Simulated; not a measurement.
**Single-point calculation, with input and output: Ni**

The run: single-point calculation of Ni (1 atom in the cell). Method and program: DFT, RPBE, plane waves, PAW, spin-polarised.

The structure was made by swapping elements on the sites of another compound; it need not be a known phase. Figures and captions count atoms from 1; the log counts them from 0 in places.

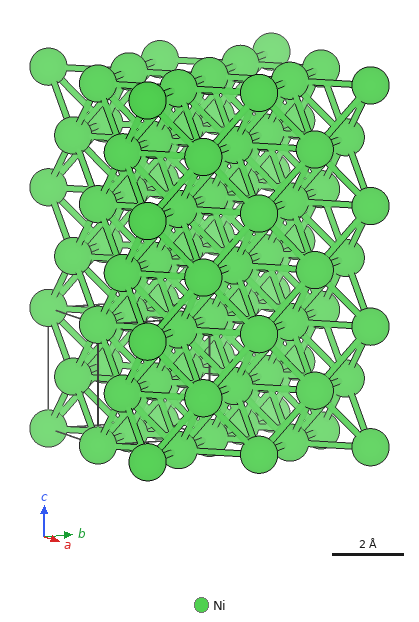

**Figure 1.** The structure (ball-and-stick view of the cell 4 times as large as that of the calculation, set on its symmetry axes, repeated 2 × 2 × 3, seen slightly off an axis). Near neighbours in the crystal (not all of them lie inside the picture): Ni has 12 Ni at 2.45 Å.

**The input**
```yaml
crystal:
  lattice:
    - [0.0, 1.7315696448, 1.7315696448]
    - [1.7315696448, 0.0, 1.7315696448]
    - [1.7315696448, 1.7315696448, 0.0]
  atoms:
    - { symbol: Ni, position: [0.0, 0.0, 0.0], spin: 0.83 }
kpoints:
  mp_grid: { grid: [20, 20, 20] }
hamiltonian:
  xc: rpbe
scf:
  occupations: { method: gaussian, width: 0.1 }
output:
  forces: true
  eigenvalues: true
  stress: true
magnetization:
  spin_polarized: true
```

Command:
```bash
dft run input.yaml --threads 1 --pin off --max-ram 2560MiB --backend cpu --events-out ev --progress --plain --runs-dir out
```

**Output**
```
Engine: dft, aarch64-unknown-linux-gnu
Pseudopotentials: kind: paw
Pseudopotential: Ni, paw, valence charge 18, recommended cutoff 420 eV (normal), Ni.paw
Functional definition: RPBE
  parameter kappa = 0.804
  parameter beta = 0.06672455060314922
  exchange = rpbe_x(kappa = kappa, mu = beta*pi^2/3)
  correlation = pbe_c(beta = beta)
Crystal: 1 atoms, lattice volume = 10.384 Å³
Basis set: ecut = 420 eV, 181 PW (Γ), exchange–correlation on 36×36×36 points (8 copies of the dense FFT grid, shifted against one another)
Bands: 14, of which v1, the nominal top of the filled ones, is band 9 counted from 1 (8 counted from 0)
Symmetry: 48 space group operations
Space group: Fm-3m (ITA 225), of the structure as read, at distance tolerance 2.2e-5 Å
Magnetic group: BNS 225.116 (UNI 1618), of the structure as read, at distance tolerance 2.2e-5 Å
k-points: 256 of 8000
Non-local potential: Ni, projectors of the file, l = 0: 3, l = 1: 2, l = 2: 3, l = 3: 1
PAW form: soft (Blöchl's): semilocal exchange-correlation on the pseudo side does not see the compensation charge
PAW frozen core: Ni, regenerated for the run's functional, and the local potential with it (the file was generated under x = pbe(κ = 0.804, μ = 0.2195149727645171), c = pbe(β = 0.06672455060314922))
PAW one-centre angular grid: Ni, 590 points (default); XC on 64 Gauss nodes
Initial density: superposition of atomic densities (chi_scale 0.1, normalization cell)
Starting moments: Σ|m| = 0.83 μB on 1 of 1 site
Initial wavefunctions: pseudopotential atomic-orbital guess
Functional: x = rpbe, c = pbe(β = 0.06672455060314922)
SCF iter   1: F=—  HF=-5843.915997 eV  |F-HF|=—  |Δ(HF+E_count)|=         —  Δρ=8.60e-2 (↑2.21e-2 ↓8.60e-2)  dr2=7.25e-1  dr2_m=1.02e-1  M=0.868 μB ∫|m|=0.927 μB  β_m=0.30  ethr=3.10e-3  ⟨swp⟩=5.3  Hψ=37979  notcnv=0
Mixer restart at iter 1: flushing history
preconditioner: auto → none  [metal: Δε(μ)=0.015 eV  Ē_g=16.454 eV  σ=0.100 eV  W_gap=0.09  n_scr=0 (ndim 8)  ℏωp=36.4 eV  f_vac=0.000  D(μ)=1.23/eV (n_scr^D=14)]
SCF iter   2: F=—  HF=-5843.778240 eV  |F-HF|=—  |Δ(HF+E_count)|=   1.38e-1  Δρ=4.04e-2 (↑3.97e-2 ↓4.04e-2)  dr2=2.90e-1  dr2_m=5.42e-3  M=0.718 μB ∫|m|=0.782 μB  β_m=0.25  ethr=3.10e-3  ⟨swp⟩=2.6  Hψ=15115  notcnv=0  defer=261
SCF iter   3: F=—  HF=-5843.975063 eV  |F-HF|=—  |Δ(HF+E_count)|=   1.97e-1  Δρ=1.59e-2 (↑1.54e-2 ↓1.59e-2)  dr2=2.73e-2  dr2_m=4.13e-3  M=0.721 μB ∫|m|=0.790 μB  β_m=0.50  ethr=1.61e-3  ⟨swp⟩=2.5  Hψ=12186  notcnv=0  defer=262
SCF iter   4: F=—  HF=-5844.512081 eV  |F-HF|=—  |Δ(HF+E_count)|=   5.37e-1  Δρ=2.41e-2 (↑1.39e-2 ↓2.41e-2)  dr2=7.79e-2  dr2_m=4.22e-3  M=0.668 μB ∫|m|=0.748 μB  β_m=0.48  ethr=1.52e-4  ⟨swp⟩=2.4  Hψ=13477  notcnv=0  defer=269
SCF iter   5: F=—  HF=-5844.697809 eV  |F-HF|=—  |Δ(HF+E_count)|=   1.86e-1  Δρ=9.41e-3 (↑2.12e-3 ↓9.41e-3)  dr2=6.94e-3  dr2_m=2.09e-3  M=0.639 μB ∫|m|=0.732 μB  β_m=0.54  ethr=1.52e-4  ⟨swp⟩=2.2  Hψ=14680  notcnv=0  defer=283
SCF iter   6: F=—  HF=-5844.701779 eV  |F-HF|=—  |Δ(HF+E_count)|=   3.97e-3  Δρ=3.55e-3 (↑1.29e-3 ↓3.55e-3)  dr2=3.84e-4  dr2_m=5.34e-4  M=0.636 μB ∫|m|=0.730 μB  β_m=0.77  ethr=3.86e-5  ⟨swp⟩=1.0  Hψ=9952  notcnv=0  defer=283
SCF iter   7: F=—  HF=-5844.702073 eV  |F-HF|=—  |Δ(HF+E_count)|=   2.94e-4  Δρ=2.61e-3 (↑8.69e-4 ↓2.61e-3)  dr2=2.23e-4  dr2_m=2.75e-4  M=0.635 μB ∫|m|=0.729 μB  β_m=0.64  ethr=2.13e-6  ⟨swp⟩=1.0  Hψ=7239  notcnv=0  defer=283
SCF iter   8: F=—  HF=-5844.702061 eV  |F-HF|=—  |Δ(HF+E_count)|=   1.23e-5  Δρ=2.97e-4 (↑2.38e-4 ↓2.97e-4)  dr2=1.89e-5  dr2_m=3.14e-7  M=0.633 μB ∫|m|=0.728 μB  β_m=0.82  ethr=1.24e-6  ⟨swp⟩=2.1  Hψ=9889  notcnv=0  defer=283
SCF iter   9: F=—  HF=-5844.702115 eV  |F-HF|=—  |Δ(HF+E_count)|=   5.44e-5  Δρ=3.77e-4 (↑1.54e-4 ↓3.77e-4)  dr2=1.69e-5  dr2_m=1.45e-6  M=0.634 μB ∫|m|=0.728 μB  β_m=0.89  ethr=1.05e-7  ⟨swp⟩=1.6  Hψ=8594  notcnv=0  defer=283
SCF iter  10: F=—  HF=-5844.702122 eV  |F-HF|=—  |Δ(HF+E_count)|=   7.05e-6  Δρ=5.39e-5 (↑2.32e-5 ↓5.39e-5)  dr2=3.49e-7  dr2_m=2.58e-8  M=0.634 μB ∫|m|=0.728 μB  β_m=0.94  ethr=9.37e-8  ⟨swp⟩=2.3  Hψ=9107  notcnv=0  defer=283
SCF iter  11: F=—  HF=-5844.702123 eV  |F-HF|=—  |Δ(HF+E_count)|=   8.53e-8  Δρ=1.49e-5 (↑5.95e-6 ↓1.49e-5)  dr2=2.64e-8  dr2_m=2.17e-9  M=0.634 μB ∫|m|=0.728 μB  β_m=0.97  ethr=1.94e-9  ⟨swp⟩=2.3  Hψ=9922  notcnv=0  defer=283
SCF iter  12: F=-5844.702123 eV  HF=-5844.702123 eV  |F-HF|=5.73e-11  |Δ(HF+E_count)|=   1.84e-9  Δρ=6.68e-7 (↑4.55e-7 ↓6.68e-7)  dr2=7.66e-11  dr2_m=1.95e-12  M=0.634 μB ∫|m|=0.728 μB  ethr=1.47e-10  ⟨swp⟩=4.8  Hψ=26003  notcnv=0
SCF 1 converged in 12 iterations: F = -5844.702123 eV  dr2 = 7.66e-11
  greatest PAW one-centre occupation: 1.001 electrons in one spin orbital (limit 2), on the Ni atom at site 0 (counted from 0), in its partial waves of l = 1
```

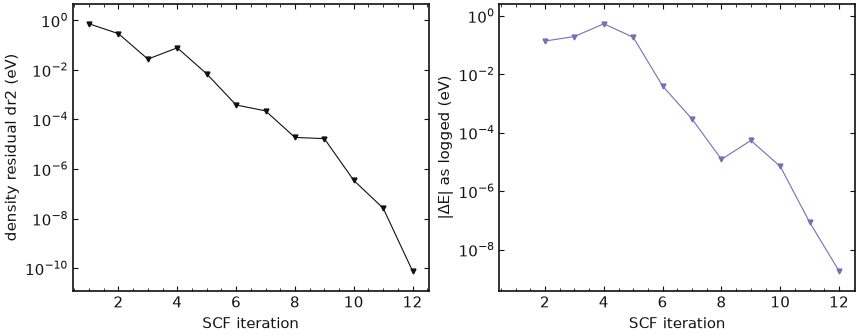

**Figure 2.** Convergence of the self-consistent field: density residual dr2 and size of the energy change against the SCF iteration. The residual comes down, with one marked jump up, by a factor of about 3, at step 4.

```
SCF converged after 12 iterations
Magnetization: 0.6339 μB (9.3170 up, 8.6830 down)
Absolute magnetization: 0.7291 μB (∫|ρ↑−ρ↓|, with the PAW one-centre terms)
Spin contamination: 0.0072 ħ² per cell (⟨S²⟩ above its minimum at these occupations)
Per-site moments (μB) at R_I (Å): [(0.6742513299711606, 1.0101338262962607)]
Free energy (F): -5844.702123 eV
Harris-Foulkes:  -5844.702123 eV  (|F-HF|=5.73e-11)
Internal energy: -5844.694115 eV  (E = F + TS)
E sigma→0 (E₀):  -5844.698119 eV
Entropy (-TS):   -0.008008 eV (-8.008 meV/atom)
Fermi energy:    19.427612 eV
--- Per-component energies (eV) ---
  E_band       = -264.830600
  E_kinetic    = 282.816419
  E_local      = -3359.842264  (includes V_loc(G=0)·N_el)
  E_nonlocal   = 634.882195
  E_hartree    = 1405.519691
  E_xc         = -85.289253
  E_vxc        = -109.901797  (∫ρ·V_xc dr)
  E_paw        = -1634.411142  (= ΣΔE_a)
  E_vpaw       = -523.824404  (= ΣTr[D̂ρ^β])
  E_aug_tail   = 0.000531  (compensation charges beyond the density's cutoff)
  E_ewald      = -3088.325947
  E_core_change = -0.044345  (= ΣΔE_core)
  E_smearing   = -0.008008  (= −TS)
  E_closure    = 0.000000  (closes the sum)
  Σ components = -5844.702123   (vs F -5844.702123, Δ=0.00e0)
--- Forces (eV/Å), atoms counted from 1 ---
  atom   1  Ni    -0.00000000     0.00000000     0.00000000
  max |Σ_I F_I| component: 1.23e-31 eV/Å
--- Stress (GPa, compression-positive) ---
       16.623419      -0.000000      -0.000000
        0.000000      16.623419      -0.000000
       -0.000000      -0.000000      16.623419
  P = ⅓ Tr σ = 16.6234 GPa (166.234 kbar)
--- Band table (eV; the first three rows and the last of 512) ---
  k-point 0 ↑: bands = ["-84.5010", "-44.6601", "-44.6601", "-44.6601", "9.9741", "16.8192", "16.8192", "16.8192", "18.0891", "18.0891", "43.2559", "47.6558", "47.6558", "47.6558"]
  k-point 1 ↑: bands = ["-84.5000", "-44.6665", "-44.6610", "-44.6610", "10.0756", "16.7913", "16.8430", "16.8430", "18.0787", "18.0787", "42.9915", "46.2090", "47.3890", "47.3890"]
  k-point 2 ↑: bands = ["-84.4970", "-44.6850", "-44.6637", "-44.6637", "10.3764", "16.7144", "16.9074", "16.9074", "18.0541", "18.0541", "41.6954", "44.7883", "46.8551", "46.8551"]
  k-point 255 ↓: bands = ["-83.5912", "-43.9968", "-43.9968", "-43.9221", "15.7384", "16.7452", "16.7452", "18.5906", "19.8552", "27.5350", "27.5350", "29.7779", "31.1159", "50.2802"]
```

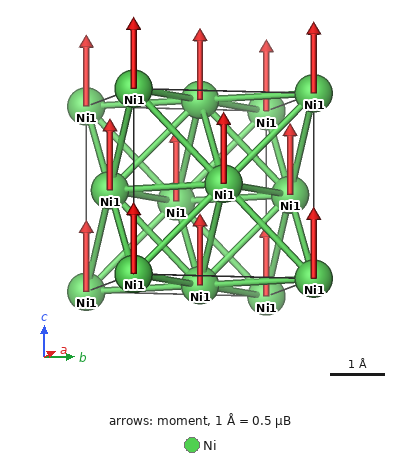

**Figure 3.** Magnetic moments of the sites as red arrows (ball-and-stick view of the cell 4 times as large as that of the calculation, set on its symmetry axes, seen at an oblique angle; atoms are numbered from 1 in the order of the input); small moments hardly show. The run is collinear, so the axis drawn is arbitrary. Site moments: Ni1 (0.67 μB). They are counted near the atoms and needn't add up to the moment of the cell.

**Summary**

```json
{"quantity": "outcome", "value": "converged"}
{"quantity": "space group (tolerance 0.01 Å)", "value": "Fm-3m (225)"}
{"quantity": "electrons treated", "value": "18"}
{"quantity": "free energy", "value": "−5844.7021 eV"}
{"quantity": "Fermi energy", "value": "19.428 eV"}
{"quantity": "gap on the k-point mesh", "value": "none (metallic)"}
{"quantity": "net moment of the cell", "value": "0.63 μB"}
{"quantity": "integrated absolute moment", "value": "0.73 μB"}
{"quantity": "pressure", "value": "16.62 GPa"}
{"quantity": "largest force (length of the vector)", "value": "under 0.001 eV/Å"}
{"quantity": "hardware", "value": "1 thread of Arm Neoverse V2, 112 GiB of memory available, shared host"}
{"quantity": "wall time", "value": "6.7 s"}
{"quantity": "peak memory", "value": "0.33 GiB"}
```

**Notes**

Settings chosen away from the usual ones: hamiltonian.xc set to rpbe (from pbesol); basis.ecutwfc removed. The cell is under a pressure of 16.6 GPa at this level, so it is not at its equilibrium volume.
